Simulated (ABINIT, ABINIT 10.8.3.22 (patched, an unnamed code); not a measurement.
# LiF (Griceite): G0W0 on several meshes in ABINIT

Wanted: mesh dependence and cost of G0W0 for LiF (Griceite).

Method: LDA and many-body steps on it, plane waves, in ABINIT 10.8.3.22 (patched build).

## Step 1: The starting structure

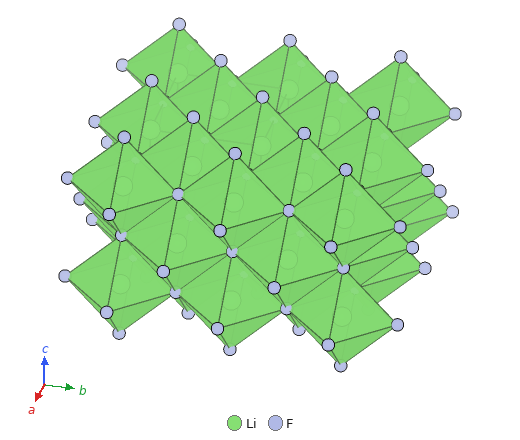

The cell as given, slightly off an axis (lithium green, fluorine light blue). 2×2×1 cells are drawn. This picture shows the conventional cell, with its axes. Some periodic images of atoms are drawn too.

The cell and positions come from the Crystallography Open Database and are kept as given unless a step says otherwise.

## Step 2: Empty states on the mesh, 6×6×6 mesh, 57 bands

This step: ABINIT 10.8.3.22 (patched build); DFT, LDA, plane waves, norm-conserving pseudopotentials.

The sums over transitions need many empty states on a uniform mesh; this step solves for them.

Contents of run.abi:

```
acell 3*1.0 Angstrom
rprim 
  0.000000000000 2.014000000000 2.014000000000
  2.014000000000 0.000000000000 2.014000000000
  2.014000000000 2.014000000000 -0.000000000000
ntypat 2
znucl 3 9
natom 2
typat 1 2
xred 
  0.000000000000 0.000000000000 0.000000000000
  0.500000000000 0.500000000000 0.500000000000
pp_dirpath "pseudos"
pseudos "Li.upf, F.upf"
ecut 36
ngkpt 6 6 6
nshiftk 1
shiftk 0 0 0
kptopt 1
chksymbreak 0
iscf -2
irdden 1
istwfk *1
nband 57
nbdbuf 4
tolwfr 1e-09
nstep 60
prtvol 0
indata_prefix "in"
outdata_prefix "out"
tmpdata_prefix "tmp"
```

On the command line:

```sh
abinit run.abi > log
```

Numbers of over 12 decimals in the logs are rounded to 6 here.

Log:

```text
.Version 10.8.3.22 of ABINIT. v10.8.2 released Aug 2026.

 Symmetries : space group Fm -3 m (#225); Bravais cF (face-center cubic)
[... echo of the input left out ...]
== DATASET  1 ==================================================================
-   mpi_nproc: 1, omp_nthreads: -1 (-1 if OMP is not activated)

--- !DatasetInfo
iteration_state: {dtset: 1, }
dimensions: {natom: 2, nkpt: 16, mband: 57, nsppol: 1, nspinor: 1, nspden: 1, mpw: 1158, }
cutoff_energies: {ecut:  36.0, pawecutdg:  -1.0, }
[...]
3.49456    3.49456    3.53143    3.53143    3.53143    3.55308    3.59466    3.59466
   3.59466    3.62276    3.62276    3.62276    3.64098    3.64098    3.66344    3.75258
   3.75272
 prteigrs : prtvol=0 or 1, do not print more k-points.

== END DATASET(S) ==============================================================
================================================================================

 -outvars: echo values of variables after computation  --------
            nband          57
             nkpt          16
          spgroup         225
 [... the other variables as echoed above ...]

 Calculation completed.
```

Wall time 16 s (1 MPI rank of Arm Neoverse V1, shared host); peak memory 0.07 GiB.

This step gave:

```
gap                                                           : 8.864 eV
k of the valence top                                          : 0, 0, 0
k of the conduction bottom                                    : 0, 0, 0
least direct gap                                              : 8.864 eV
k points computed                                             : 16
lowest point of the top converged band, above the valence top : 100.4416 eV
```

On this mesh the gap is 8.864 eV.

The density comes from a self-consistent run that is not shown.

## Step 3: Screening, 6×6×6 mesh, 24 bands, screening to 141.5 eV

The RPA dielectric matrix is built and inverted for each q.

This step: RPA screening on LDA, plane waves, norm-conserving pseudopotentials.

run.abi, as its differences from that of step 2:

```diff
@@ -20,10 +20,11 @@
 chksymbreak 0
-iscf -2
-irdden 1
 istwfk *1
-nband 57
-nbdbuf 4
-tolwfr 1e-09
-nstep 60
-prtvol 0
+occopt 1
+irdwfk 1
+optdriver 3
+nband 24
+ecuteps 5.2
+inclvkb 2
+awtr 1
+symchi 1
 indata_prefix "in"
```

On the command line:

```sh
abinit run.abi > log
```

Log:

```text
.Version 10.8.3.22 of ABINIT. v10.8.2 released Aug 2026.

 Symmetries : space group Fm -3 m (#225); Bravais cF (face-center cubic)
[... echo of the input left out ...]
== DATASET  1 ==================================================================
-   mpi_nproc: 1, omp_nthreads: -1 (-1 if OMP is not activated)

--- !DatasetInfo
iteration_state: {dtset: 1, }
dimensions: {natom: 2, nkpt: 16, mband: 24, nsppol: 1, nspinor: 1, nspden: 1, mpw: 1158, }
cutoff_energies: {ecut:  36.0, pawecutdg:  -1.0, }
electrons: {nelect:   1.00000000E+01, charge:   0.00000000E+00, occopt:   1.00000000E+00, tsmear:   1.00000000E-02, }

 SCREENING: Calculation of the susceptibility and dielectric matrices

 Based on a program developped by R.W. Godby, V. Olevano, G. Onida, and L. Reining.
 Incorporated in ABINIT by V. Olevano, G.-M. Rignanese, and M. Torrent.
.Using double precision arithmetic ; gwpc =  8

[... cell and pseudopotentials left out ...]
--------------------------------------------------------------------------------

 ==== K-mesh for the wavefunctions ====
 Number of points in the irreducible wedge :    16
[... list of points left out ...]
 Together with 48 symmetry operations and time-reversal symmetry
 yields   216 points in the full Brillouin Zone.

 ==== Q-mesh for the screening function ====
 Number of points in the irreducible wedge :    16
[... list of points left out ...]
 Together with 48 symmetry operations and time-reversal symmetry
 yields   216 points in the full Brillouin Zone.

 setmesh: FFT mesh size selected  =    20x   20x   20
          total number of points  =         8000

 vcoul_init : cutoff-mode = AUXILIARY_FUNCTION
 q-points for optical limit:   1
     1)      0.000010    0.000020    0.000030

- screening: taking advantage of time-reversal symmetry
- Maximum band index for partially occupied states nbvw = 5
- Remaining bands to be divided among processors   nbcw = 19
- Number of bands treated by each node ~19

 Number of electrons calculated from density =   10.0000; Expected =   10.0000
 average of density, n =  0.090697
 r_s =    1.3807
 omega_plasma =   29.0505 [eV]

 calculating chi0 at frequencies [eV] :
  1    0.000000E+00    0.000000E+00
  2    0.000000E+00    2.905047E+01

--------------------------------------------------------------------------------
  q-point number  1        q = ( 0.000000, 0.000000, 0.000000) [r.l.u.]
--------------------------------------------------------------------------------
[... chi0 elements left out ...]
 For q-point:  0.000010 0.000020 0.000030
  dielectric constant =   2.0220
  dielectric constant without local fields =   2.1142

  Average fulfillment of the sum rule on Im[epsilon] for q-point    1 :     35.98  [%]
[... wings left out ...]
  q-point number  2        q = ( 0.166667, 0.000000, 0.000000) [r.l.u.]
--------------------------------------------------------------------------------
[... chi0 elements left out ...]
  Average fulfillment of the sum rule on Im[epsilon] for q-point    2 :     63.66  [%]

 [... 14 further q-points ...]
```

Wall time 14 s (1 MPI rank); peak memory 0.11 GiB.

Numbers from this step:

```yaml
eps_infinity_with_local_fields_on_this_mesh_along_the_program_s_q_direction: 2.022
the_same_without_local_fields: 2.114
plasma_frequency: 29.05 eV
plane_waves_in_the_screening_matrix: 59
```

Local fields lower ε∞ by 4 %.

## Step 4: 6×6×6

The self-energy is evaluated for the states that the input lists, and the levels follow from it, in one-shot runs by the linearised quasiparticle equation.

This step: G0W0 on LDA, plane waves, norm-conserving pseudopotentials.

run.abi, as its differences from that of step 3:

```diff
@@ -23,8 +23,15 @@
 irdwfk 1
-optdriver 3
+optdriver 4
 nband 24
+gwcalctyp 0
+ecutsigx 36
+symsigma 1
+nkptgw 1
+kptgw 
+  0.0000000000 0.0000000000 0.0000000000
+bdgw 
+  3 9
 ecuteps 5.2
-inclvkb 2
-awtr 1
-symchi 1
+irdscr 1
+ppmodel 1
 indata_prefix "in"
```

On the command line:

```sh
abinit run.abi > log
```

Log:

```text
.Version 10.8.3.22 of ABINIT. v10.8.2 released Aug 2026.

 Symmetries : space group Fm -3 m (#225); Bravais cF (face-center cubic)
[... echo of the input left out ...]
== DATASET  1 ==================================================================
-   mpi_nproc: 1, omp_nthreads: -1 (-1 if OMP is not activated)

--- !DatasetInfo
iteration_state: {dtset: 1, }
dimensions: {natom: 2, nkpt: 16, mband: 24, nsppol: 1, nspinor: 1, nspden: 1, mpw: 1158, }
cutoff_energies: {ecut:  36.0, pawecutdg:  -1.0, }
electrons: {nelect:   1.00000000E+01, charge:   0.00000000E+00, occopt:   1.00000000E+00, tsmear:   1.00000000E-02, }

 SIGMA: Calculation of the GW corrections

 Based on a program developped by R.W. Godby, V. Olevano, G. Onida, and L. Reining.
 Incorporated in ABINIT by V. Olevano, G.-M. Rignanese, and M. Torrent.
.Using double precision arithmetic ; gwpc =  8

[... cell and pseudopotentials left out ...]
--------------------------------------------------------------------------------

 ==== K-mesh for the wavefunctions ====
 Number of points in the irreducible wedge :    16
[... list of points left out ...]
 Together with 48 symmetry operations and time-reversal symmetry
 yields   216 points in the full Brillouin Zone.

 ==== Q-mesh for screening function ====
 Number of points in the irreducible wedge :    16
[... list of points left out ...]
 Together with 48 symmetry operations and time-reversal symmetry
 yields   216 points in the full Brillouin Zone.

 vcoul_init : cutoff-mode = AUXILIARY_FUNCTION
 q-points for optical limit:   1
     1)      0.000010    0.000020    0.000030
 setmesh: FFT mesh size selected  =    30x   30x   30
          total number of points  =        27000

 Number of electrons calculated from density =   10.0000; Expected =   10.0000
 average of density, n =  0.090697
 r_s =    1.3807
 omega_plasma =   29.0505 [eV]

 === KS Band Gaps ===
  >>>> For spin  1
   Minimum direct gap =   8.8641 [eV], located at k-point      :   0.0000  0.0000  0.0000
   Fundamental gap    =   8.8641 [eV], Top of valence bands at :   0.0000  0.0000  0.0000
                                       Bottom of conduction at :   0.0000  0.0000  0.0000
 SIGMA fundamental parameters:
 PLASMON POLE MODEL  1
 number of plane-waves for SigmaX                 1139
 number of plane-waves for SigmaC and W             59
 number of plane-waves for wavefunctions          1139
 number of bands                                    24
 number of independent spin polarizations            1
 number of spinorial components                      1
 number of k-points in IBZ                          16
 number of q-points in IBZ                          16
 number of symmetry operations                      48
 number of k-points in BZ                          216
 number of q-points in BZ                          216
 number of frequencies for dSigma/dE                 9
 frequency step for dSigma/dE [eV]                0.25
 number of omega for Sigma on real axis              0
 max omega for Sigma on real axis  [eV]           0.00
 zcut for avoiding poles [eV]                     0.10

 EPSILON^-1 parameters (SCR file):
 dimension of the eps^-1 matrix on file             59
 dimension of the eps^-1 matrix used                59
 number of plane-waves for wavefunctions          1139
 number of bands                                    24
 number of q-points in IBZ                          16
 number of frequencies                               2
 number of real frequencies                          1
 number of imag frequencies                          1

 matrix elements of self-energy operator (all in [eV])

 Perturbative Calculation

--- !SelfEnergy_ee
iteration_state: {dtset: 1, }
kpoint     : [   0.000,    0.000,    0.000, ]
spin       : 1
KS_gap     :    8.864
QP_gap     :   13.529
Delta_QP_KS:    4.665
data: !SigmaeeData |
     Band     E0 <VxcDFT>   SigX SigC(E0)      Z dSigC/dE  Sig(E)    E-E0       E
        3  -1.366 -22.703 -30.606   4.948   0.827  -0.209 -25.146  -2.443  -3.809
        4  -1.366 -22.703 -30.606   4.948   0.827  -0.209 -25.146  -2.443  -3.809
        5  -1.366 -22.703 -30.606   4.948   0.827  -0.209 -25.146  -2.443  -3.809
        6   7.499 -12.219  -6.791  -2.931   0.890  -0.124  -9.997   2.221   9.720
        7  22.133 -10.804  -3.125  -3.776   0.881  -0.135  -7.364   3.440  25.573
        8  22.133 -10.804  -3.125  -3.776   0.881  -0.135  -7.364   3.440  25.573
        9  22.133 -10.804  -3.125  -3.776   0.881  -0.135  -7.364   3.440  25.573

== END DATASET(S) ==============================================================
================================================================================

 -outvars: echo values of variables after computation  --------
           etotal      0.0000000000E+00
            nband          24
             nkpt          16
          spgroup         225
 [... the other variables as echoed above ...]

 Calculation completed.
```

Run time: 2.4 s. Hardware: 1 MPI rank; peak memory 0.13 GiB.

Numbers from this step:

```yaml
g0w0_gap_on_the_points_computed: 13.53 eV
starting_gap_on_the_mesh: 8.864 eV
k_of_the_valence_top: 0, 0, 0
k_of_the_conduction_bottom: 0, 0, 0
z_at_the_valence_top: 0.827
z_at_the_conduction_bottom: 0.89
least_direct_g0w0_gap_on_the_computed_points: 13.53 eV
```

The gap on the mesh goes from 8.86 eV to 13.53 eV, a correction of +4.66 eV.

## Step 5: Empty states on the mesh, 4×4×4 mesh, 28 bands

This step: DFT, LDA, plane waves, norm-conserving pseudopotentials.

run.abi, as its differences from that of step 4:

```diff
@@ -15,3 +15,3 @@
 ecut 36
-ngkpt 6 6 6
+ngkpt 4 4 4
 nshiftk 1
@@ -20,18 +20,10 @@
 chksymbreak 0
+iscf -2
+irdden 1
 istwfk *1
-occopt 1
-irdwfk 1
-optdriver 4
-nband 24
-gwcalctyp 0
-ecutsigx 36
-symsigma 1
-nkptgw 1
-kptgw 
-  0.0000000000 0.0000000000 0.0000000000
-bdgw 
-  3 9
-ecuteps 5.2
-irdscr 1
-ppmodel 1
+nband 28
+nbdbuf 4
+tolwfr 1e-09
+nstep 60
+prtvol 0
 indata_prefix "in"
```

On the command line:

```sh
abinit run.abi > log
```

Log:

```text
.Version 10.8.3.22 of ABINIT. v10.8.2 released Aug 2026.

 Symmetries : space group Fm -3 m (#225); Bravais cF (face-center cubic)
[... echo of the input left out ...]
== DATASET  1 ==================================================================
-   mpi_nproc: 1, omp_nthreads: -1 (-1 if OMP is not activated)

--- !DatasetInfo
iteration_state: {dtset: 1, }
dimensions: {natom: 2, nkpt: 8, mband: 28, nsppol: 1, nspinor: 1, nspden: 1, mpw: 1158, }
cutoff_energies: {ecut:  36.0, pawecutdg:  -1.0, }
[...]
0.81338    0.83141    0.83141    0.83141    0.93882    1.09677    1.09677    1.58893
   1.58893    1.58893    1.73022    2.33150    2.33150    2.33150    2.43061    2.45802
   2.45802    2.48983    2.48983    2.48983
 prteigrs : prtvol=0 or 1, do not print more k-points.

== END DATASET(S) ==============================================================
================================================================================

 -outvars: echo values of variables after computation  --------
            nband          28
             nkpt           8
          spgroup         225
 [... the other variables as echoed above ...]

 Calculation completed.
```

Wall time 4.2 s (1 MPI rank); peak memory 0.06 GiB.

Numbers from this step:

- gap: 8.864 eV
- k of the valence top: 0, 0, 0
- k of the conduction bottom: 0, 0, 0
- least direct gap: 8.864 eV
- k points computed: 8
- lowest point of the top converged band, above the valence top: 58.0618 eV

On this mesh the gap is 8.864 eV.

## Step 6: Screening, 4×4×4 mesh, 24 bands, screening to 141.5 eV

This step: RPA screening on LDA, plane waves, norm-conserving pseudopotentials.

run.abi, as its differences from that of step 5:

```diff
@@ -20,10 +20,11 @@
 chksymbreak 0
-iscf -2
-irdden 1
 istwfk *1
-nband 28
-nbdbuf 4
-tolwfr 1e-09
-nstep 60
-prtvol 0
+occopt 1
+irdwfk 1
+optdriver 3
+nband 24
+ecuteps 5.2
+inclvkb 2
+awtr 1
+symchi 1
 indata_prefix "in"
```

On the command line:

```sh
abinit run.abi > log
```

Log:

```text
.Version 10.8.3.22 of ABINIT. v10.8.2 released Aug 2026.

 Symmetries : space group Fm -3 m (#225); Bravais cF (face-center cubic)
[... echo of the input left out ...]
== DATASET  1 ==================================================================
-   mpi_nproc: 1, omp_nthreads: -1 (-1 if OMP is not activated)

--- !DatasetInfo
iteration_state: {dtset: 1, }
dimensions: {natom: 2, nkpt: 8, mband: 24, nsppol: 1, nspinor: 1, nspden: 1, mpw: 1158, }
cutoff_energies: {ecut:  36.0, pawecutdg:  -1.0, }
electrons: {nelect:   1.00000000E+01, charge:   0.00000000E+00, occopt:   1.00000000E+00, tsmear:   1.00000000E-02, }

 SCREENING: Calculation of the susceptibility and dielectric matrices

 Based on a program developped by R.W. Godby, V. Olevano, G. Onida, and L. Reining.
 Incorporated in ABINIT by V. Olevano, G.-M. Rignanese, and M. Torrent.
.Using double precision arithmetic ; gwpc =  8

[... cell and pseudopotentials left out ...]
--------------------------------------------------------------------------------

 ==== K-mesh for the wavefunctions ====
 Number of points in the irreducible wedge :     8
[... list of points left out ...]
 Together with 48 symmetry operations and time-reversal symmetry
 yields    64 points in the full Brillouin Zone.

 ==== Q-mesh for the screening function ====
 Number of points in the irreducible wedge :     8
[... list of points left out ...]
 Together with 48 symmetry operations and time-reversal symmetry
 yields    64 points in the full Brillouin Zone.

 setmesh: FFT mesh size selected  =    20x   20x   20
          total number of points  =         8000

 vcoul_init : cutoff-mode = AUXILIARY_FUNCTION
 q-points for optical limit:   1
     1)      0.000010    0.000020    0.000030

- screening: taking advantage of time-reversal symmetry
- Maximum band index for partially occupied states nbvw = 5
- Remaining bands to be divided among processors   nbcw = 19
- Number of bands treated by each node ~19

 Number of electrons calculated from density =   10.0000; Expected =   10.0000
 average of density, n =  0.090697
 r_s =    1.3807
 omega_plasma =   29.0505 [eV]

 calculating chi0 at frequencies [eV] :
  1    0.000000E+00    0.000000E+00
  2    0.000000E+00    2.905047E+01

--------------------------------------------------------------------------------
  q-point number  1        q = ( 0.000000, 0.000000, 0.000000) [r.l.u.]
--------------------------------------------------------------------------------
[... chi0 elements left out ...]
 For q-point:  0.000010 0.000020 0.000030
  dielectric constant =   2.0376
  dielectric constant without local fields =   2.1299

  Average fulfillment of the sum rule on Im[epsilon] for q-point    1 :     35.91  [%]
[... wings left out ...]
  q-point number  2        q = ( 0.250000, 0.000000, 0.000000) [r.l.u.]
--------------------------------------------------------------------------------
[... chi0 elements left out ...]
  Average fulfillment of the sum rule on Im[epsilon] for q-point    2 :     59.68  [%]

 [... 6 further q-points ...]
```

Elapsed: 3.3 s, on 1 MPI rank; peak memory 0.08 GiB.

Numbers from this step:

| Property | Result |
| --- | --- |
| ε∞ with local fields, on this mesh, along the program's q direction | 2.038 |
| the same without local fields | 2.130 |
| plasma frequency | 29.05 eV |
| plane waves in the screening matrix | 59 |

(Continued in part 2 of 2.)

[Paths, hosts, dates, memory and timing lines, banners, echoed tables and standing remarks are left out of the program output.]

[Logs are printed without paths, hosts, clocks, repeated set-up lines and the standing remarks that a program may print on its own settings, such as how far it seeks lower states.]

[Runs of the session that timed out or met a known fault of the program may be left out.]

[Hosts, paths, dates, database ids (printed as entryN), source tags and the programs' standing remarks are cut or masked in the printed files.]

[G0W0 gaps are taken among the corrected bands and points alone; a level outside them can change the order at an edge.]

[Where the unnamed code stands beside ABINIT at settings called matched, ABINIT's density can come from a denser mesh and the files from another edition; pairs whose starting gaps differed by over 0.03 eV were left out, so agreement reads better than it is.]
